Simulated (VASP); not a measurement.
# Bi₂Te₃: electron bands, by element

Tellurobismuthite (Bi₂Te₃), trigonal, space group R3̄m (No. 166), with a = 4.386 Å and c = 30.497 Å. Computed with r²SCAN in VASP (4 × 4 × 4 k-points). The size of the dots shows how much of each state lies on each element, as shares of the weight projected on atoms.

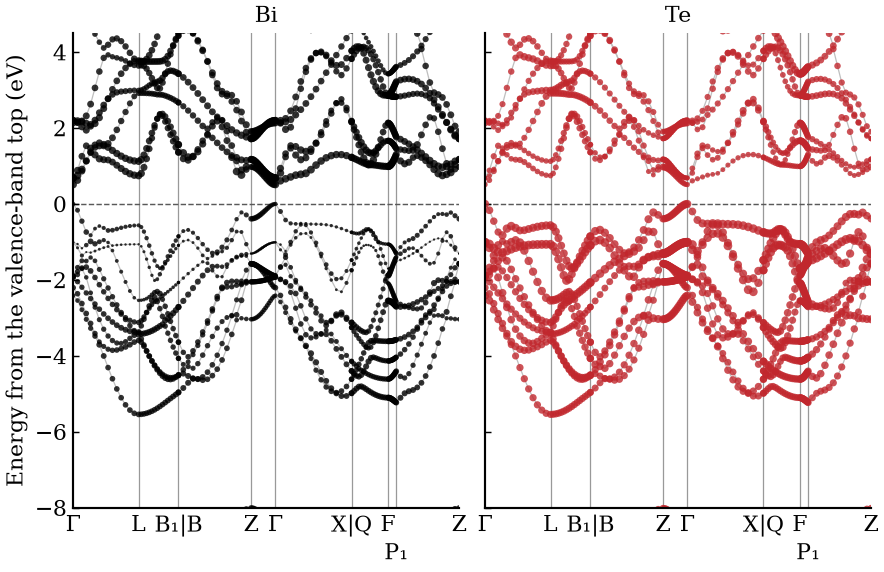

At the valence-band top, at Γ, 78 % of the weight lies on Te and 22 % on Bi. At the conduction-band bottom, at Γ, 67 % of the weight lies on Bi and 33 % on Te. Both band edges lie at Γ on this path. The gap is 0.51 eV and direct on this path, to within 0.01 eV. The run leaves out spin–orbit coupling, which for Bi and Te splits and shifts bands noticeably.

Run time: 32 min on 8 MPI ranks of AMD EPYC 7R43 (Zen 3), shared host (VASP, SCF and bands, r2SCAN, Bi2Te3, 5 atoms, k-mesh 4×4×4, cutoff 400 eV).
